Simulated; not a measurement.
**Run report: AlInSb2, single-point calculation**

System: AlInSb2 (4 atoms in the cell).
Method: DFT PBEsol, scalar-relativistic, plane waves, PAW, PAW set soft_1, no spin polarisation.

The structure derives from a Materials Project entry. Figures and captions count atoms from 1; the log counts them from 0 in places.

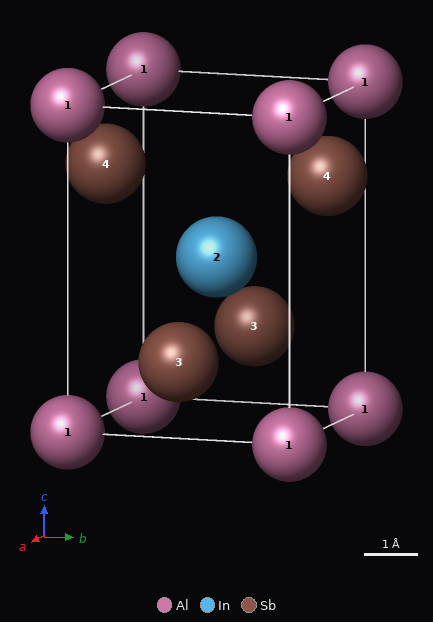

Figure 1. The input geometry (spheres-only view of the cell of the calculation, seen slightly off an axis; atoms are numbered from 1 in the order of the input).

**The input**
```yaml
crystal:
  lattice:
    - [4.4780919091, 0.0, 0.0]
    - [0.0, 4.4780919091, 0.0]
    - [0.0, 0.0, 6.3313295944]
  atoms:
    - { symbol: Al, position: [0.0, 0.0, 0.0] }
    - { symbol: In, position: [0.5, 0.5, 0.5] }
    - { symbol: Sb, position: [0.0, 0.5, 0.2335565956] }
    - { symbol: Sb, position: [0.5, 0.0, 0.7664434044] }
basis:
  ecutwfc: 420
kpoints:
  mp_grid: { grid: [8, 8, 6] }
hamiltonian:
  xc: pbesol
  pseudopotentials: { kind: paw, paw: { folder: soft_1 } }
scf:
  occupations: { method: gaussian, width: 0.05 }
output:
  forces: true
  stress: true
  eigenvalues: true
  write_density: true
  write_potential: true
  elf: true
  volumetric_format: npy
```

Command:
```bash
dft run input.yaml --threads 1 --pin off --max-ram 2048MiB --backend cpu --events-out ev --progress --plain --runs-dir out
```

**Output**
```
Warning: [file] the record states the generating functional pbe (its physics header spells it `PBE`), which answers neither for hamiltonian.xc's functional nor for the pbesol family's — results may be inconsistent (PPs are generated against a specific XC)
Warning: [file] the record states the generating functional pbe (its physics header spells it `PBE`), which answers neither for hamiltonian.xc's functional nor for the pbesol family's — results may be inconsistent (PPs are generated against a specific XC)
Warning: [file] the record states the generating functional pbe (its physics header spells it `PBE`), which answers neither for hamiltonian.xc's functional nor for the pbesol family's — results may be inconsistent (PPs are generated against a specific XC)
Engine: dft, aarch64-unknown-linux-gnu
Pseudopotentials: kind: paw
Pseudopotential: Al, paw, valence charge 3, recommended cutoff 420 eV (normal), [file]
Pseudopotential: In, paw, valence charge 13, recommended cutoff 420 eV (normal), [file]
Pseudopotential: Sb, paw, valence charge 15, recommended cutoff 420 eV (normal), [file]
Functional definition: PBEsol
  exchange = pbesol_x
  correlation = pbesol_c
Crystal: 4 atoms, lattice volume = 126.964 Å³
Basis set: ecut = 420 eV, 2477 PW (Γ), exchange–correlation on 60×60×90 points (8 copies of the dense FFT grid, shifted against one another)
Bands: 28, of which v1, the nominal top of the filled ones, is band 23 counted from 1 (22 counted from 0)
Symmetry: 8 space group operations
Space group: P-4m2 (ITA 115), of the structure as read, at distance tolerance 5.0e-5 Å
k-points: 60 of 384 (time reversal used)
Non-local potential: Al, projectors of the file, l = 0: 2, l = 1: 2, l = 2: 1
Non-local potential: In, projectors of the file, l = 0: 2, l = 1: 2, l = 2: 2, l = 3: 1
Non-local potential: Sb, projectors of the file, l = 0: 2, l = 1: 2, l = 2: 2, l = 3: 1
PAW form: soft (Blöchl's): semilocal exchange-correlation on the pseudo side does not see the compensation charge
PAW frozen core: Al, regenerated for the run's functional, and the local potential with it (the file was generated under x = pbe(κ = 0.804, μ = 0.2195149727645171), c = pbe(β = 0.06672455060314922))
PAW frozen core: In, regenerated for the run's functional, and the local potential with it (the file was generated under x = pbe(κ = 0.804, μ = 0.2195149727645171), c = pbe(β = 0.06672455060314922))
PAW frozen core: Sb, regenerated for the run's functional, and the local potential with it (the file was generated under x = pbe(κ = 0.804, μ = 0.2195149727645171), c = pbe(β = 0.06672455060314922))
PAW one-centre angular grid: Al, 110 points (default); XC on 64 Gauss nodes
PAW one-centre angular grid: In, 590 points (default); XC on 64 Gauss nodes
PAW one-centre angular grid: Sb, 590 points (default); XC on 64 Gauss nodes
Initial density: superposition of atomic densities (chi_scale 0.1, normalization cell, long waves kept (reshape's long-wave potential 0.01 eV rms))
Initial wavefunctions: pseudopotential atomic-orbital guess
Functional: x = pbesol(κ = 0.804, μ = 0.12345679012345678), c = pbesol(β = 0.046)
SCF iter   1: F=—  HF=-18866.838895 eV  |F-HF|=—  |Δ(HF+E_count)|=         —  Δρ=2.45e-2  dr2=6.83e-1  ethr=3.10e-3  ⟨swp⟩=7.3  Hψ=8311  notcnv=0
preconditioner: auto → Resta (q_TF=auto, 2.304 Å⁻¹)  ε∞=3.2  [insulator: Δε(μ)=0.505 eV  Ē_g=11.372 eV  σ=0.050 eV  W_gap=1.00  n_scr=28 (ndim 8)  ℏωp=16.8 eV  f_vac=0.000  D(μ)=0.00/eV (n_scr^D=0)  ε∞_Penn≈3.2]
SCF iter   2: F=—  HF=-18866.751232 eV  |F-HF|=—  |Δ(HF+E_count)|=   8.77e-2  Δρ=1.43e-2  dr2=2.52e-1  ethr=1.48e-3  ⟨swp⟩=1.5  Hψ=2200  notcnv=0
SCF iter   3: F=—  HF=-18866.705729 eV  |F-HF|=—  |Δ(HF+E_count)|=   4.55e-2  Δρ=1.29e-3  dr2=2.65e-3  ethr=5.47e-4  ⟨swp⟩=3.0  Hψ=2345  notcnv=0  defer=59
SCF iter   4: F=—  HF=-18866.707854 eV  |F-HF|=—  |Δ(HF+E_count)|=   2.12e-3  Δρ=4.17e-4  dr2=3.66e-4  ethr=5.75e-6  ⟨swp⟩=2.2  Hψ=2537  notcnv=0  defer=59
SCF iter   5: F=—  HF=-18866.708245 eV  |F-HF|=—  |Δ(HF+E_count)|=   3.91e-4  Δρ=1.57e-4  dr2=4.43e-5  ethr=7.96e-7  ⟨swp⟩=2.0  Hψ=2401  notcnv=0  defer=59
SCF iter   6: F=—  HF=-18866.708264 eV  |F-HF|=—  |Δ(HF+E_count)|=   1.88e-5  Δρ=4.03e-5  dr2=1.73e-6  ethr=9.63e-8  ⟨swp⟩=2.0  Hψ=2414  notcnv=0  defer=59
SCF iter   7: F=-18866.708267 eV  HF=-18866.708266 eV  |F-HF|=4.64e-8  |Δ(HF+E_count)|=   2.78e-6  Δρ=5.99e-6  dr2=5.97e-8  ethr=2.17e-10  ⟨swp⟩=12.7  Hψ=13657  notcnv=0
SCF 1 converged in 7 iterations: F = -18866.708267 eV  dr2 = 5.97e-8
  greatest PAW one-centre occupation: 0.995 electrons in one spin orbital (limit 2), on the Sb atom at site 3 (counted from 0), in its partial waves of l = 2
```

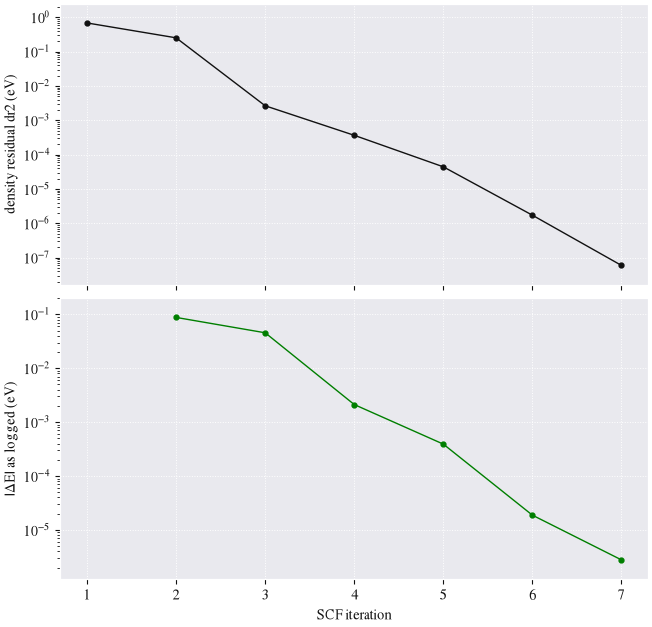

Figure 2. Convergence of the self-consistent field: density residual dr2 and size of the energy change against the SCF iteration. The residual falls at every step.

```
SCF converged after 7 iterations
Free energy (F): -18866.708267 eV
Harris-Foulkes:  -18866.708266 eV  (|F-HF|=4.64e-8)
Internal energy: -18866.708267 eV  (E = F + TS)
E sigma→0 (E₀):  -18866.708267 eV
Fermi energy:    7.005505 eV
--- Per-component energies (eV) ---
  E_band       = -471.148556
  E_kinetic    = 568.659941
  E_local      = -5190.699289  (includes V_loc(G=0)·N_el)
  E_nonlocal   = 1124.328956
  E_hartree    = 2164.797750
  E_xc         = -373.167137
  E_vxc        = -297.832272  (∫ρ·V_xc dr)
  E_paw        = -13535.764951  (= ΣΔE_a)
  E_vpaw       = -1005.194439  (= ΣTr[D̂ρ^β])
  E_aug_tail   = 0.000386  (compensation charges beyond the density's cutoff)
  E_ewald      = -3625.782676
  E_core_change = 0.918753  (= ΣΔE_core)
  E_smearing   = -0.000000  (= −TS)
  E_closure    = -0.000000  (closes the sum)
  Σ components = -18866.708267   (vs F -18866.708267, Δ=0.00e0)
--- Forces (eV/Å), atoms counted from 1 ---
  atom   1  Al     0.00000000     0.00000000     0.00000000
  atom   2  In    -0.00000000     0.00000000     0.00000000
  atom   3  Sb     0.00000000     0.00000000    -0.00483155
  atom   4  Sb     0.00000000     0.00000000     0.00483155
  max |Σ_I F_I| component: 1.39e-17 eV/Å
--- Stress (GPa, compression-positive) ---
       -0.009436       0.000000      -0.000000
        0.000000      -0.009436       0.000000
       -0.000000       0.000000      -0.005942
  P = ⅓ Tr σ = -0.0083 GPa (-0.083 kbar)
--- Band table (eV; the first three rows and the last of 60) ---
  k-point 0: bands = ["-21.5966", "-21.5966", "-21.5934", "-21.5913", "-21.5793", "-21.5793", "-21.5702", "-21.5697", "-21.5690", "-21.5673", "-7.6953", "-7.6283", "-7.6283", "-7.5750", "-7.5644", "-3.9575", "-2.0106", "1.0408", "4.4724", "4.4724", "6.5718", "6.7596", "6.7596", "7.2480", "8.0444", "8.0910", "9.7690", "9.7690"]
  k-point 1: bands = ["-21.5965", "-21.5965", "-21.5933", "-21.5914", "-21.5793", "-21.5793", "-21.5701", "-21.5696", "-21.5691", "-21.5675", "-7.6958", "-7.6284", "-7.6284", "-7.5747", "-7.5644", "-3.8735", "-2.2460", "1.3860", "4.5622", "4.5622", "5.6469", "6.4857", "6.4857", "7.7862", "8.1444", "8.5652", "9.5434", "10.1590"]
  k-point 2: bands = ["-21.5965", "-21.5965", "-21.5929", "-21.5918", "-21.5794", "-21.5794", "-21.5700", "-21.5692", "-21.5692", "-21.5678", "-7.6966", "-7.6287", "-7.6287", "-7.5740", "-7.5644", "-3.6267", "-2.7369", "2.1951", "4.4739", "4.8156", "4.8156", "5.9447", "5.9447", "7.9494", "8.5185", "9.1923", "9.4489", "11.0518"]
  k-point 59: bands = ["-21.5978", "-21.5962", "-21.5883", "-21.5883", "-21.5823", "-21.5788", "-21.5699", "-21.5699", "-21.5670", "-21.5670", "-7.6790", "-7.6790", "-7.6005", "-7.5848", "-7.5628", "-1.9816", "-1.9816", "1.1709", "1.2689", "3.6860", "3.8905", "4.0204", "4.0204", "10.4958", "10.6701", "10.6701", "10.8350", "11.0766"]
```

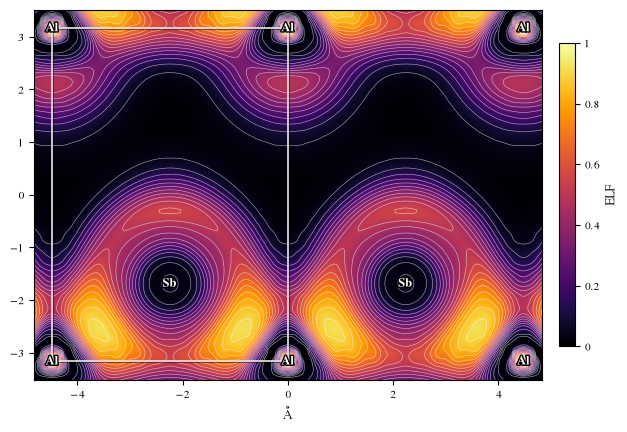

Figure 3. Electron localisation function on the (100) plane of the conventional cell. Core electrons are frozen (PAW), so the fields are smoothed inside the atomic spheres.

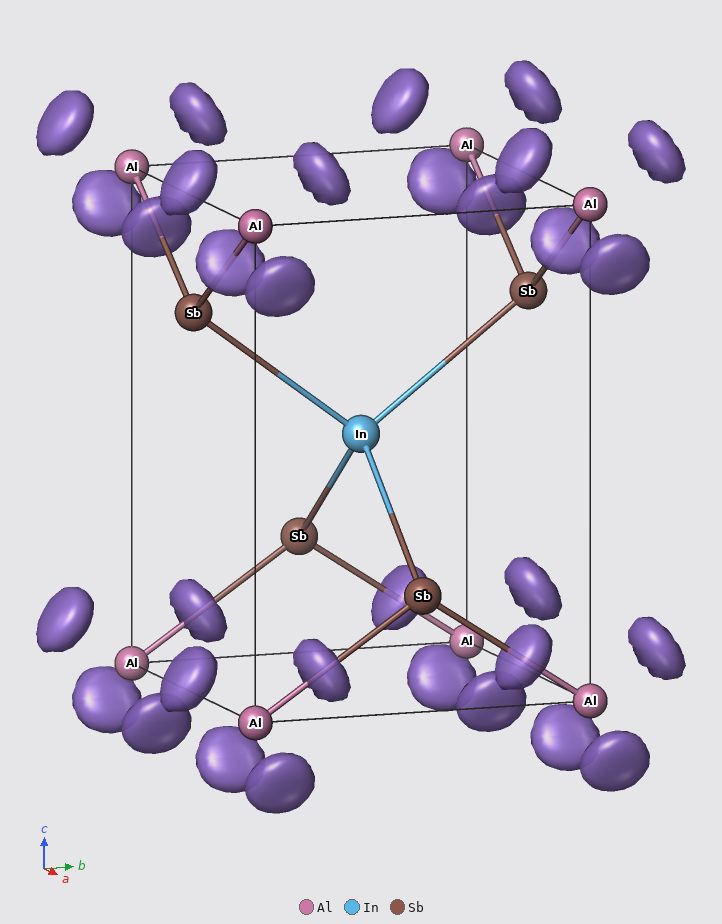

Figure 4. Isosurface of the electron localisation function at 0.85 (purple), seen slightly off an axis. Core shells and regions of very low density are left out. Sticks mark near contacts. The outline is the cell set on symmetry axes. Profiles from the grid: Al–Sb (2.68 Å): the ELF peaks at about 0.90 between the atoms, which marks localised, shared-pair bonding. In–Sb (2.80 Å): the ELF peaks at about 0.65 between the atoms.

**Key numbers**

| quantity | value |
| --- | --- |
| outcome | converged |
| space group (tolerance 0.01 Å) | P-4m2 (115) |
| electrons treated | 46 |
| free energy | −18866.7083 eV |
| Fermi energy | 7.006 eV |
| gap on the k-point mesh | 0.49 eV |
| pressure | −0.01 GPa |
| largest force (length of the vector) | 0.005 eV/Å |
| hardware | 1 thread of Arm Neoverse N1, 98 GiB of memory available, shared host |
| wall time | 47 s |
| peak memory | 0.42 GiB |

**Remarks**

Warnings of the run: the PAW datasets were made with another functional.
